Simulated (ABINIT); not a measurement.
# Positron calculation of CaC2 (part 1 of 2)

- system: CaC2 (I4/mmm, 3 atoms in the cell)
- method: Kohn-Sham DFT of a periodic cell, PBEsol, JTH PAW PBE v2.0, no spin polarisation (ABINIT 10.8.3)

The structure derives from a Materials Project entry.

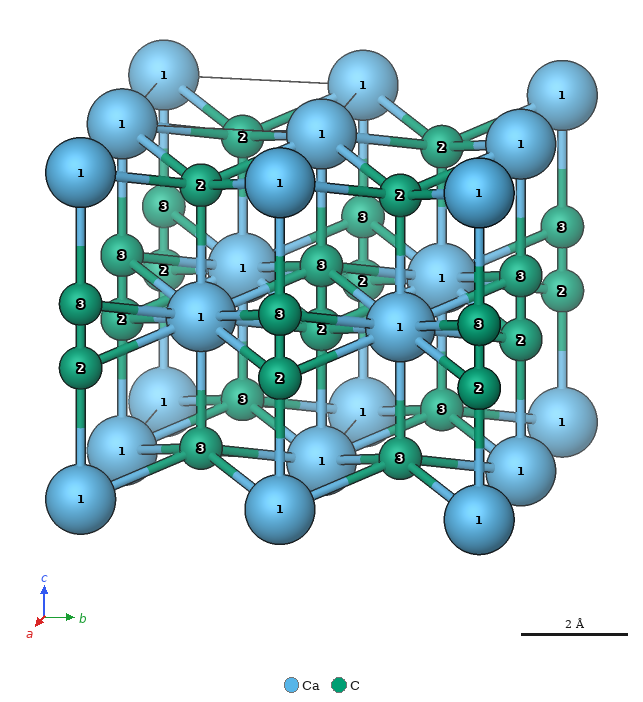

**Figure 1.** The structure as given in the input (ball-and-stick view of the cell 2 times as large as that of the calculation, set on its symmetry axes, repeated 2 × 2 × 1, seen slightly off an axis; atoms are numbered from 1 in the order of the input). Near neighbours in the crystal (not all of them lie inside the picture): Ca has 10 C at 2.58 to 2.81 Å; C has 1 C at 1.25 Å and 5 Ca at 2.58 to 2.81 Å.

Results in brief:

| quantity | value |
| --- | --- |
| outcome | converged |
| space group (tolerance 0.01 Å) | I4/mmm (139) |
| electrons treated | 18 |
| free energy | −1317.9669 eV |
| positron lifetime (one of the program's estimates) | 222.9 ps |
| Fermi energy of the self-consistent step | 3.424 eV |
| gap on the k-point mesh | 1.27 eV |
| pressure | −2.52 GPa |
| largest force (length of the vector) | 0.753 eV/Å |
| hardware | 1 thread of Arm Neoverse V2, 24 GiB of memory available, shared host |
| wall time | 15 s |
| peak memory | 0.09 GiB |

Remarks:

Points of doubt noted for this run: cutoff too low for stress; PAW basis incomplete for positron; PAW spheres overlap.

The input:
```
ndtset 2

pp_dirpath "./"
pseudos "Ca.GGA_PBE-JTH.xml, C.GGA_PBE-JTH.xml"

acell 3*1.0
rprim
    -3.6552945961     3.6552945961     6.0511132689
     3.6552945961    -3.6552945961     6.0511132689
     3.6552945961     3.6552945961    -6.0511132689
ntypat 2
znucl 20 6
natom 3
typat 1 2 2
xred
            0.0            0.0            0.0
   0.4021072800   0.4021072800            0.0
   0.5978927200   0.5978927200            0.0

ecut 380.959407 eV
pawecutdg 28.0
pawovlp -1

ixc -116133

nstep 80

iomode 3
prteig 0
prtebands 0
prtwf 0

kptopt1 1
ngkpt1 7 7 7
nshiftk1 1
shiftk1 0.0 0.0 0.0
nband1 13
occopt1 3
tsmear1 0.05 eV
tolvrs1 1.0e-10
prtden1 1

positron2 1
ixcpositron2 31
getden2 1
kptopt2 0
nkpt2 1
kpt2 0.0 0.0 0.0
nband2 1
occopt2 2
occ2 1.0
posocc2 1.0
toldfe2 1.0e-9
optforces2 0
optstress2 0
prtden2 0
```

Launch command:
```bash
abinit run.abi > log 2>&1
```

The program's output:
```
.Version 10.8.3 of ABINIT
 DATASET    1 : space group I4/m m m (#139); Bravais tI (body-center tetrag.)
================================================================================
 Values of the parameters that define the memory need for DATASET  1.
     intxc =       0    ionmov =       0      iscf =      17    lmnmax =      18
     lnmax =       6     mgfft =      30  mpssoang =       3    mqgrid =    3001
     natom =       3  nloc_mem =       2    nspden =       1   nspinor =       1
    nsppol =       1      nsym =      16    n1xccc =       1    ntypat =       2
    occopt =       3   xclevel =       2
       mpw =         818          nfft =       27000          nkpt =          40
 PAW method is used; the additional fine FFT grid is defined by:
   mgfftf=        40    nfftf =     64000
================================================================================
================================================================================

 DATASET    2 : space group I4/m m m (#139); Bravais tI (body-center tetrag.)
================================================================================
 Values of the parameters that define the memory need for DATASET  2.
     intxc =       0    ionmov =       0      iscf =      17    lmnmax =      18
     lnmax =       6     mgfft =      30  mpssoang =       3    mqgrid =    3001
     natom =       3  nloc_mem =       2    nspden =       1   nspinor =       1
    nsppol =       1      nsym =      16    n1xccc =       1    ntypat =       2
    occopt =       2   xclevel =       2
       mpw =         400          nfft =       27000          nkpt =           1
 PAW method is used; the additional fine FFT grid is defined by:
   mgfftf=        40    nfftf =     64000
================================================================================
================================================================================

--------------------------------------------------------------------------------
------------- Echo of variables that govern the present computation ------------
--------------------------------------------------------------------------------
 -outvars: echo values of preprocessed input variables --------
            acell      1.0000000000E+00  1.0000000000E+00  1.0000000000E+00 Bohr
              amu      4.00780000E+01  1.20110000E+01
             ecut      1.40000000E+01 Hartree
           getden1          0
           getden2          1
              ixc     -116133
      ixcpositron1          1
      ixcpositron2         31
           jdtset        1    2
           kptopt1          1
           kptopt2          0
         kptrlatt        7    0    0      0    7    0      0    0    7
          kptrlen1     5.11741243E+01
          kptrlen2     3.00000000E+01
            natom           3
            nband1         13
            nband2          1
           ndtset           2
            ngfft          30      30      30
          ngfftdg          40      40      40
             nkpt1         40
             nkpt2          1
            nstep          80
             nsym          16
           ntypat           2
           occopt1          3
           occopt2          2
        optforces1          2
        optforces2          0
        optstress1          1
        optstress2          0
        pawecutdg      2.80000000E+01 Hartree
          pawovlp     -1.0000000000E+00
         positron1          0
         positron2          1
           prtden1          1
           prtden2          0
        prtebands           0
           prteig           0
            prtwf           0
            rprim     -3.6552945961E+00  3.6552945961E+00  6.0511132689E+00
                       3.6552945961E+00 -3.6552945961E+00  6.0511132689E+00
                       3.6552945961E+00  3.6552945961E+00 -6.0511132689E+00
           shiftk1     0.00000000E+00  0.00000000E+00  0.00000000E+00
           shiftk2     5.00000000E-01  5.00000000E-01  5.00000000E-01
          spgroup         139
           toldfe1     0.00000000E+00 Hartree
           toldfe2     1.00000000E-09 Hartree
           tolvrs1     1.00000000E-10
           tolvrs2     0.00000000E+00
           tsmear1     1.83746611E-03 Hartree
           tsmear2     1.00000000E-02 Hartree
            typat      1  2  2
           useylm           1
           xangst      0.0000000000E+00  0.0000000000E+00  0.0000000000E+00
                       3.8719148130E-17 -1.8986798674E-17  2.5751844822E+00
                       1.1344377451E-16 -8.4103773281E-17  3.8290379984E+00
            xcart      0.0000000000E+00  0.0000000000E+00  0.0000000000E+00
                       7.3168585795E-17 -3.5879849502E-17  4.8663933951E+00
                       2.1437766451E-16 -1.5893309766E-16  7.2358331427E+00
             xred      0.0000000000E+00  0.0000000000E+00  0.0000000000E+00
                       4.0210728000E-01  4.0210728000E-01  5.1006471999E-18
                       5.9789272000E-01  5.9789272000E-01  7.5841447788E-18
            znucl       20.00000    6.00000

================================================================================

 chkinp: Checking input parameters for consistency, jdtset=   1.

 chkinp: Checking input parameters for consistency, jdtset=   2.

================================================================================
== DATASET  1 ==================================================================

--- !DatasetInfo
iteration_state: {dtset: 1, }
dimensions: {natom: 3, nkpt: 40, mband: 13, nsppol: 1, nspinor: 1, nspden: 1, mpw: 818, }
cutoff_energies: {ecut:  14.0, pawecutdg:  28.0, }
electrons: {nelect:   1.80000000E+01, charge:   0.00000000E+00, occopt:   3.00000000E+00, tsmear:   1.83746611E-03, }
meta: {optdriver: 0, ionmov: 0, optcell: 0, iscf: 17, paral_kgb: 0, }
...

 Real(R)+Recip(G) space primitive vectors, cartesian coordinates (Bohr,Bohr^-1):
 R(1)= -3.6552946  3.6552946  6.0511133  G(1)=  0.0000000  0.1367879  0.0826294
 R(2)=  3.6552946 -3.6552946  6.0511133  G(2)=  0.1367879  0.0000000  0.0826294
 R(3)=  3.6552946  3.6552946 -6.0511133  G(3)=  0.1367879  0.1367879  0.0000000
 Unit cell volume ucvol=  3.2340002E+02 bohr^3
 Angles (23,13,12)=  1.25317110E+02  1.25317110E+02  8.10134475E+01 degrees

 Coarse grid specifications (used for wave-functions):

 getcut: wavevector=  0.0000  0.0000  0.0000  ngfft=  30  30  30
         ecut(hartree)=     14.000   => boxcut(ratio)=   2.24019

 getcut : COMMENT -
  Note that boxcut > 2.2 ; recall that boxcut=Gcut(box)/Gcut(sphere) = 2
  is sufficient for exact treatment of convolution.
  Such a large boxcut is a waste : you could raise ecut
  e.g. ecut=   17.564619 Hartrees makes boxcut=2

 Fine grid specifications (used for densities):

 getcut: wavevector=  0.0000  0.0000  0.0000  ngfft=  40  40  40
         ecut(hartree)=     28.000   => boxcut(ratio)=   2.11160

--- Pseudopotential description ------------------------------------------------
- pspini: atom type   1  psp file is ./Ca.GGA_PBE-JTH.xml
 Pseudopotential format is: paw10
 basis_size (lnmax)=  6 (lmn_size= 18), orbitals=   0   0   1   1   2   2
 Spheres core radius: rc_sph= 1.91415326
 Shapefunction is SIN type: shapef(r)=[sin(pi*r/rshp)/(pi*r/rshp)]**2
 Radius for shape functions =  1.70813664
 Compensation charge density is not taken into account in XC energy/potential

- pspini: atom type   2  psp file is ./C.GGA_PBE-JTH.xml
 Pseudopotential format is: paw10
 basis_size (lnmax)=  4 (lmn_size=  8), orbitals=   0   0   1   1
 Spheres core radius: rc_sph= 1.50736703
 Shapefunction is SIN type: shapef(r)=[sin(pi*r/rshp)/(pi*r/rshp)]**2
 Radius for shape functions =  1.30052589
 Compensation charge density is not taken into account in XC energy/potential

   4.49519309E+02                                ecore*ucvol(ha*bohr**3)
--------------------------------------------------------------------------------

================================================================================

--- !BeginCycle
iteration_state: {dtset: 1, }
solver: {iscf: 17, nstep: 80, nline: 4, wfoptalg: 10, }
tolerances: {tolvrs: 1.00E-10, }
...

     iter   Etot(hartree)      deltaE(h)  residm     nres2
 ETOT  1  -48.458127987228    -4.846E+01 2.637E-01 1.657E+01
 ETOT  2  -48.435795742666     2.233E-02 1.877E-02 1.306E+00
 ETOT  3  -48.434245370963     1.550E-03 4.962E-03 1.677E-01
 ETOT  4  -48.434338755834    -9.338E-05 5.455E-03 6.450E-03
 ETOT  5  -48.434385633229    -4.688E-05 4.022E-03 4.146E-04
 ETOT  6  -48.434389884283    -4.251E-06 3.097E-03 1.145E-05
 ETOT  7  -48.434389949923    -6.564E-08 1.221E-03 6.920E-07
 ETOT  8  -48.434389950099    -1.759E-10 8.254E-04 7.019E-08
 ETOT  9  -48.434389949704     3.949E-10 3.817E-04 8.880E-09
 ETOT 10  -48.434389949793    -8.863E-11 3.562E-04 3.325E-10
 ETOT 11  -48.434389949723     6.956E-11 1.824E-04 2.641E-11

 At SCF step   11       nres2   =  2.64E-11 < tolvrs=  1.00E-10 =>converged.

 Cartesian components of stress tensor (hartree/bohr^3)
  sigma(1 1)=  1.05063400E-04  sigma(3 2)=  0.00000000E+00
  sigma(2 2)=  1.05063400E-04  sigma(3 1)=  0.00000000E+00
  sigma(3 3)=  4.69306797E-05  sigma(2 1)=  0.00000000E+00

--- !ResultsGS
iteration_state: {dtset: 1, }
comment   : Summary of ground state results
lattice_vectors:
- [ -3.6552946,   3.6552946,   6.0511133, ]
- [  3.6552946,  -3.6552946,   6.0511133, ]
- [  3.6552946,   3.6552946,  -6.0511133, ]
lattice_lengths: [   7.95854,    7.95854,    7.95854, ]
lattice_angles: [125.317, 125.317,  81.013, ] # degrees, (23, 13, 12)
lattice_volume:   3.2340002E+02
convergence: {deltae:  6.956E-11, res2:  2.641E-11, residm:  1.824E-04, diffor: null, }
etotal    :  -4.84343899E+01
entropy   :   0.00000000E+00
fermie    :   1.25831007E-01
cartesian_stress_tensor: # hartree/bohr^3
- [  1.05063400E-04,   0.00000000E+00,   0.00000000E+00, ]
- [  0.00000000E+00,   1.05063400E-04,   0.00000000E+00, ]
- [  0.00000000E+00,   0.00000000E+00,   4.69306797E-05, ]
pressure_GPa:  -2.5210E+00
xred      :
- [  0.0000E+00,   0.0000E+00,   0.0000E+00, Ca]
- [  4.0211E-01,   4.0211E-01,   5.1006E-18,  C]
- [  5.9789E-01,   5.9789E-01,   7.5841E-18,  C]
cartesian_forces: # hartree/bohr
- [ -5.78241159E-19,  -5.78241159E-19,  -1.15648232E-18, ]
- [  1.41681705E-18,   4.88626401E-18,  -1.46419174E-02, ]
- [ -8.38575896E-19,  -4.30802285E-18,   1.46419174E-02, ]
force_length_stats: {min:   1.41639579E-18, max:   1.46419174E-02, mean:   9.76127826E-03, }
...

 Integrated electronic density in atomic spheres:
 ------------------------------------------------
 Atom  Sphere_radius  Integrated_density
    1        1.91415          7.41249119
    2        1.50737          2.59703634
    3        1.50737          2.59703634

================================================================================

 ----iterations are completed or convergence reached----
```
